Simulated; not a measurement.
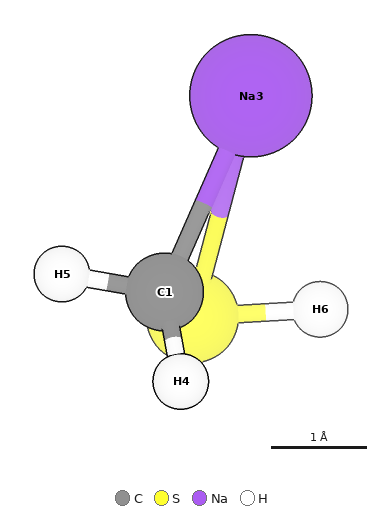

*The structure as given in the input (ball-and-stick view, seen at a tilt; atoms are numbered from 1 in the order of the input). Sticks mark near contacts.*

# Single-point calculation of CH3NaS

- system: CH3NaS
- method: RKS B3LYP-D4/def2-TZVPP

The geometry comes from this level: PBE0-D4/def2-TZVP.

The input
```yaml
crystal:
  periodic: [false, false, false]
  atoms:
    - {symbol: C, position_ang: [-0.119762, 0.045638, -0.143220]}
    - {symbol: S, position_ang: [-0.462277, -1.755542, -0.084221]}
    - {symbol: Na, position_ang: [1.475479, -0.302999, 1.434850]}
    - {symbol: H, position_ang: [-1.061090, 0.578080, -0.291201]}
    - {symbol: H, position_ang: [0.448965, 0.142238, -1.077258]}
    - {symbol: H, position_ang: [-0.878049, -1.877270, 1.191851]}
basis:
  gaussian: {orbitals: def2-TZVPP}
hamiltonian: {xc: {name: B3LYP}, dispersion: d4}
```

Launched with:
```bash
dft run in.yaml --threads 2 --pin off --events-out ev --progress --plain --max-ram 4352MiB
```

What the program printed
```
Functional definition: B3LYP
  name "B3LYP"
  cite "Stephens, Devlin, Chabalowski & Frisch, J. Phys. Chem. 98, 11623 (1994) doi:10.1021/j100096a001"
  cite "Becke, Phys. Rev. A 38, 3098 (1988) doi:10.1103/PhysRevA.38.3098"
  cite "Lee, Yang & Parr, Phys. Rev. B 37, 785 (1988) doi:10.1103/PhysRevB.37.785"
  cite "Vosko, Wilk & Nusair, Can. J. Phys. 58, 1200 (1980) doi:10.1139/p80-159"
  parameter a0 = 0.2
  parameter ax = 0.72
  parameter ac = 0.81
  exchange = (1 - a0 - ax)*slater_x + ax*b88_x + a0*exact_x
  correlation = (1 - ac)*vwn_rpa_c + ac*lyp_c
930 factors; their error is unknown
mean field evaluation 1: about -16329.3208 eV, gradient 6.0e1 eV
mean field evaluation 2: about -16293.8349 eV, gradient 9.8e1 eV
mean field evaluation 4: about -16338.1626 eV, gradient 7.6e0 eV
mean field evaluation 8: about -16338.3221 eV, gradient 1.6e-1 eV
mean field evaluation 16: about -16338.3463 eV, gradient 2.3e-4 eV
mean field -16338.34627668 eV, -600.4231511391 hartree, gradient 5.3e-5 eV, S^2 0.000000; 0 other end points of the search recorded, 0 dependent functions left out
reference -16338.34654636 eV, -600.4231610497 hartree; 18, 18 occupied and 129, 129 virtual orbitals, 930 factors
Total energy: -16338.51255356 eV, -600.4292617018 hartree
```

Key numbers

- outcome: converged
- total energy: −16338.5126 eV
- mean-field energy: −16338.3465 eV
- dispersion energy: −0.1660 eV
- SCF solution under orbital rotations: stable
- hardware: 2 threads of AMD EPYC, 23 GiB of memory available, shared host
- wall time: 1.8 s (CPU time 3.3 s)
- peak memory: 0.29 GiB
